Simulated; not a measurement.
**InH₂+ (singlet): correlated methods under varied settings at distance In1–H2 = 2.702 Å**

Aim: run InH₂+ (singlet) at one geometry under a spread of methods, basis sets, frozen cores, active spaces and options, and see what each costs and gives.

The runs use an electronic-structure code, Gaussian basis; the settings change from run to run.

## 1. The system

The geometry derives from a PBE0/def2-TZVP stationary point (not a proven minimum). One bond is set to the value named and the two fragments are kept rigid. No spin-orbit coupling is included. Elements past krypton take def2 core potentials.

3 atoms, charge 1, spin multiplicity 1.

Atoms are counted from 1 here; the program's logs count them from 0.

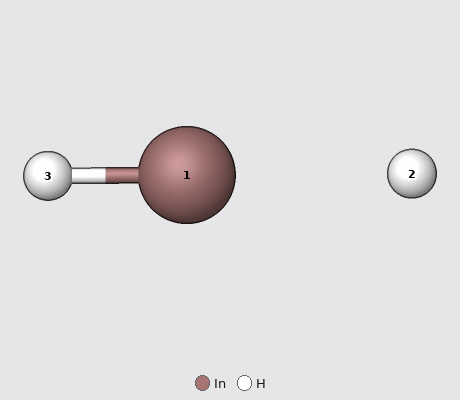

The structure; indium brown, hydrogen white; atoms are numbered from 1 in the order of the file.

## 2. CCSD/def2-mTZVP

File in.yaml:

```yaml
crystal:
  periodic: [false, false, false]
  atoms:
    - {symbol: In, position_ang: [0.000000, 0.000000, 0.345533]}
    - {symbol: H, position_ang: [0.000000, 0.000000, -2.356467]}
    - {symbol: H, position_ang: [0.000000, 0.000000, 2.010933]}
basis:
  gaussian: {orbitals: def2-mTZVP}
total_charge: 1
magnetization: {spin_polarized: false}
hamiltonian: {xc: {name: PBE}}
correlation: {method: ccsd, electrons: all, diis_vectors: 12}
```

Command:

```
$ dft run in.yaml --threads 1 --pin off --events-out ev --progress --plain --max-ram 2393MiB
```

What it wrote (excerpt; [...] marks lines left out):

```text
Functional definition: PBE
  name "PBE"
  cite "Perdew, Burke & Ernzerhof, Phys. Rev. Lett. 77, 3865 (1996) doi:10.1103/PhysRevLett.77.3865"
  parent pbe
[...]
509 factors; integrals over basis functions are off by at most 2.1e-4 eV
[...]
mean field -5195.77749192 eV, -190.9413010034 hartree, gradient 4.5e-7 eV, S^2 0.000000; 0 other end points of the search recorded, 0 dependent functions left out; unrestricted orbitals would lower it
unrestricted determinant -5170.80476980 eV, -190.0235703929 hartree, S^2 0.8134
reference -5169.07166238 eV, -189.9598798699 hartree; 11, 11 occupied and 31, 31 virtual orbitals, 509 factors
second order -4.48914500 eV of doubles, -0.54938265 eV of singles
cycle   1  -4.99276283 eV  change   -2.3e-1 eV  update   1.0e-1
[...]
cycle  11  -5.53750787 eV  change   -2.1e-5 eV  update   4.9e-6
WARN: these amplitudes may be one of several solutions (largest doubles amplitude 0.36, level shift 1.50 eV)
Total energy: -5174.60917025 eV, -190.1633795308 hartree
```

It took 1.4 s on 1 thread of Arm Neoverse V2, shared host.

From the report: correlation -5.5375 eV; T1 0.017; largest double amplitude 0.36. The orbitals are Kohn-Sham ones, so correlation energy and T1 don't compare with those on Hartree-Fock orbitals. The report flags that the cluster equations may have other roots.

## 3. CCSDT on RHF/def2-SVP

File in.yaml:

```yaml
crystal:
  periodic: [false, false, false]
  atoms:
    - {symbol: In, position_ang: [0.000000, 0.000000, 0.345533]}
    - {symbol: H, position_ang: [0.000000, 0.000000, -2.356467]}
    - {symbol: H, position_ang: [0.000000, 0.000000, 2.010933]}
basis:
  gaussian: {orbitals: def2-SVP}
total_charge: 1
magnetization: {spin_polarized: false}
hamiltonian: {pseudopotentials: {relativity: scalar}}
correlation: {method: ccsdt, electrons: outside_noble_gas}
scf: {omitted_lower_state_checks: [cluster_reference]}
```

Launched as before.

What it wrote (excerpt; [...] marks lines left out):

```text
Functional definition: HF
  name "HF"
  cite "Fock, Z. Phys. 61, 126 (1930) doi:10.1007/BF01340294"
  parent pbe
[...]
760 factors; integrals over basis functions are off by at most 1.7e-7 eV
[...]
mean field -5169.76706888 eV, -189.9854355874 hartree, gradient 6.3e-7 eV, S^2 0.000000; 0 other end points of the search recorded, 0 dependent functions left out; unrestricted orbitals would lower it
9 core orbitals not correlated: weight in the atoms' cores, before any rotation towards them, 0.996 or more for the frozen orbitals, at most 0.002 for the correlated occupied ones
reference -5169.76706888 eV, -189.9854355874 hartree; 2, 2 occupied and 25, 25 virtual orbitals, 760 factors
second order -1.55390898 eV of doubles, -0.00000000 eV of singles
cycle   1  -1.98529841 eV  change   -4.3e-1 eV  update   9.9e-2
[...]
cycle  14  -2.52511317 eV  change    8.5e-8 eV  update   1.1e-7
Total energy: -5172.29218205 eV, -190.0782317847 hartree
Relativity: scalar
Checks for a lower state left out: cluster_reference
```

Wall time 0.75 s (1 thread of Arm Neoverse V2, shared host).

From the report: correlation -2.5251 eV; T1 0.037; largest double amplitude 0.38.

## 4. CISD/def2-TZVPP

File in.yaml:

```yaml
crystal:
  periodic: [false, false, false]
  atoms:
    - {symbol: In, position_ang: [0.000000, 0.000000, 0.345533]}
    - {symbol: H, position_ang: [0.000000, 0.000000, -2.356467]}
    - {symbol: H, position_ang: [0.000000, 0.000000, 2.010933]}
basis:
  gaussian: {orbitals: def2-TZVPP}
total_charge: 1
correlation: {active_space: {ras: {orbitals: [2, 0, 67], electrons: 4, max_holes: 2, max_particles: 2}, fixed_orbitals: true}}
```

Launched as before.

What it wrote:

```text
Functional definition: HF
  name "HF"
  cite "Fock, Z. Phys. 61, 126 (1930) doi:10.1007/BF01340294"
  parent pbe
  exchange = exact_x
  correlation = 0
630 factors; integrals over basis functions are off by at most 9.2e-4 eV
mean field evaluation 1: about -5169.5949 eV, gradient 8.5e0 eV
mean field evaluation 2: about -5169.5906 eV, gradient 8.5e0 eV
mean field evaluation 4: about -5169.9668 eV, gradient 1.1e0 eV
mean field evaluation 8: about -5169.9732 eV, gradient 2.3e-4 eV
mean field -5169.97316829 eV, -189.9930096010 hartree, gradient 1.9e-6 eV, S^2 0.000000; 0 other end points of the search recorded, 0 dependent functions left out
reference -5169.97316829 eV, -189.9930096010 hartree; 11, 11 occupied and 67, 67 virtual orbitals, 630 factors
state -5172.47724683 eV, -190.0850327899 hartree
Total energy: -5172.47724683 eV, -190.0850327899 hartree
```

It took 2 s on 1 thread of Arm Neoverse V2, shared host.

From the report: 6,995 determinants.

## 5. MP2 on RHF/def2-SVPD

File in.yaml:

```yaml
crystal:
  periodic: [false, false, false]
  atoms:
    - {symbol: In, position_ang: [0.000000, 0.000000, 0.345533]}
    - {symbol: H, position_ang: [0.000000, 0.000000, -2.356467]}
    - {symbol: H, position_ang: [0.000000, 0.000000, 2.010933]}
basis:
  gaussian: {orbitals: def2-SVPD}
total_charge: 1
magnetization: {spin_polarized: false}
correlation: {method: mp2, electrons: outside_noble_gas}
```

Same command.

What it wrote:

```text
Functional definition: HF
  name "HF"
  cite "Fock, Z. Phys. 61, 126 (1930) doi:10.1007/BF01340294"
  parent pbe
  exchange = exact_x
  correlation = 0
584 factors; integrals over basis functions are off by at most 3.1e-4 eV
mean field evaluation 1: about -5169.4756 eV, gradient 6.3e0 eV
mean field evaluation 2: about -5169.4768 eV, gradient 6.3e0 eV
mean field evaluation 4: about -5169.8184 eV, gradient 4.4e-1 eV
mean field evaluation 8: about -5169.8194 eV, gradient 4.8e-5 eV
mean field -5169.81935013 eV, -189.9873568879 hartree, gradient 5.7e-7 eV, S^2 0.000000; 0 other end points of the search recorded, 0 dependent functions left out; unrestricted orbitals would lower it
mean field evaluation 16: about -5170.7535 eV, gradient 1.9e-1 eV
9 core orbitals not correlated: weight in the atoms' cores, before any rotation towards them, 0.996 or more for the frozen orbitals, at most 0.002 for the correlated occupied ones
reference -5169.81935013 eV, -189.9873568879 hartree; 2, 2 occupied and 37, 37 virtual orbitals, 584 factors
second order -1.60369357 eV of doubles, -0.00000000 eV of singles
Total energy: -5171.42304370 eV, -190.0462915397 hartree
```

It took 0.48 s on 1 thread of Arm Neoverse V2, shared host.

## 6. BCCD on RHF/def2-SVP

Edit in.yaml of step 5 so:

```diff
@@ -7,5 +7,6 @@
 basis:
-  gaussian: {orbitals: def2-SVPD}
+  gaussian: {orbitals: def2-SVP}
 total_charge: 1
 magnetization: {spin_polarized: false}
-correlation: {method: mp2, electrons: outside_noble_gas}
+correlation: {method: bccd, electrons: all}
+output: {forces: true}
```

Launched as before.

What it wrote (excerpt; [...] marks lines left out):

```text
Functional definition: HF
  name "HF"
  cite "Fock, Z. Phys. 61, 126 (1930) doi:10.1007/BF01340294"
  parent pbe
[...]
441 factors; integrals over basis functions are off by at most 4.9e-4 eV
[...]
mean field -5169.76683721 eV, -189.9854270738 hartree, gradient 6.6e-7 eV, S^2 0.000000; 0 other end points of the search recorded, 0 dependent functions left out; unrestricted orbitals would lower it
reference -5169.76683721 eV, -189.9854270738 hartree; 11, 11 occupied and 25, 25 virtual orbitals, 441 factors
second order -2.64420721 eV of doubles, -0.00000000 eV of singles
cycle   1  -3.08099897 eV  change   -4.4e-1 eV  update   1.0e-1
[...]
cycle  11  -3.55934299 eV  change   -6.9e-6 eV  update   4.2e-6
[...]
Total energy: -5173.32618020 eV, -190.1162305160 hartree
Atom 0 at     0.000000     0.000000     0.345533 Å, force    -0.000000     0.000000    -2.680230 eV/Å
Atom 1 at     0.000000     0.000000    -2.356467 Å, force    -0.000000     0.000000     1.809756 eV/Å
Atom 2 at     0.000000     0.000000     2.010933 Å, force    -0.000000    -0.000000     0.870473 eV/Å
Dipole moment:     0.000000    -0.000000    -0.032885 e Å
```

It took 1.7 s on 1 thread of Arm Neoverse V2, shared host.

From the report: correlation -3.5593 eV; largest double amplitude 0.35.

## 7. CCSD/def2-SVP

Edit in.yaml of step 6 so:

```diff
@@ -10,3 +10,6 @@
 magnetization: {spin_polarized: false}
-correlation: {method: bccd, electrons: all}
+hamiltonian: {xc: {name: B3LYP}, pseudopotentials: {relativity: none}}
+correlation: {method: ccsd, electrons: all, diis_vectors: 1}
+accuracy: high
+scf: {lower_state_search: full}
 output: {forces: true}
```

The command is unchanged.

What it wrote (excerpt; [...] marks lines left out):

```text
Functional definition: B3LYP
  name "B3LYP"
  cite "Stephens, Devlin, Chabalowski & Frisch, J. Phys. Chem. 98, 11623 (1994) doi:10.1021/j100096a001"
  cite "Becke, Phys. Rev. A 38, 3098 (1988) doi:10.1103/PhysRevA.38.3098"
  cite "Lee, Yang & Parr, Phys. Rev. B 37, 785 (1988) doi:10.1103/PhysRevB.37.785"
  cite "Vosko, Wilk & Nusair, Can. J. Phys. 58, 1200 (1980) doi:10.1139/p80-159"
[...]
814 factors; integrals over basis functions are off by at most 3.0e-9 eV
[...]
mean field -5197.50172941 eV, -191.0046655628 hartree, gradient 5.1e-9 eV, S^2 0.000000; 0 other end points of the search recorded, 0 dependent functions left out; unrestricted orbitals would lower it
unrestricted determinant -5170.72382106 eV, -190.0205955813 hartree, S^2 0.8099
reference -5169.28066084 eV, -189.9675604214 hartree; 11, 11 occupied and 25, 25 virtual orbitals, 814 factors
second order -3.06477368 eV of doubles, -0.33880022 eV of singles
cycle   1  -3.56923612 eV  change   -3.6e-1 eV  update   9.9e-2
[...]
cycle  41  -4.04576327 eV  change   2.2e-10 eV  update  6.3e-10
WARN: these amplitudes may be one of several solutions (largest doubles amplitude 0.35, level shift 1.24 eV)
[...]
Total energy: -5173.32642411 eV, -190.1162394794 hartree
Atom 0 at     0.000000     0.000000     0.345533 Å, force     0.000000     0.000000    -2.686056 eV/Å
Atom 1 at     0.000000     0.000000    -2.356467 Å, force    -0.000000     0.000000     1.807350 eV/Å
Atom 2 at     0.000000     0.000000     2.010933 Å, force    -0.000000    -0.000000     0.878706 eV/Å
Dipole moment:    -0.000000    -0.000000    -0.032296 e Å
```

Run time: 6.5 s. Hardware: 1 thread of Arm Neoverse V2, shared host.

From the report: correlation -4.0458 eV; T1 0.015; largest double amplitude 0.35. The orbitals are Kohn-Sham ones, so correlation energy and T1 don't compare with those on Hartree-Fock orbitals. The report flags that the cluster equations may have other roots.

## 8. The runs in one table

Where basis and cores are those of an earlier FCI/def2-TZVPP run (-5172.6736 eV), and the state is the same kind, the miss against it is given. † marks a result that the program doubts.

```csv
level,correlated,functions,energy (eV),from FCI (meV),time
CCSD/def2-mTZVP (on PBE orbitals) †,all,42,-5174.6092,,1.4 s
CCSDT on RHF/def2-SVP (relativity set),outside noble gas,36,-5172.2922,,0.75 s
CISD/def2-TZVPP,outside noble gas,78,-5172.4772,196.3,2 s
MP2 on RHF/def2-SVPD,outside noble gas,48,-5171.4230,,0.48 s
BCCD on RHF/def2-SVP,all,36,-5173.3262,,1.7 s
CCSD/def2-SVP (on B3LYP orbitals) †,all,36,-5173.3264,,6.5 s
```

## 9. Summary of results

| quantity | value |
| --- | --- |
| runs | 6 |
| quickest | MP2 on RHF/def2-SVPD, 0.48 s |
| slowest | CCSD/def2-SVP (on B3LYP orbitals) †, 6.5 s |

**Reading.** Total energies in different bases, with other cores or another treatment of relativity can't be set against each other. CCSD/def2-SVP (on B3LYP orbitals) † took 14 times as long as MP2 on RHF/def2-SVPD; the jobs differ in more than the method.
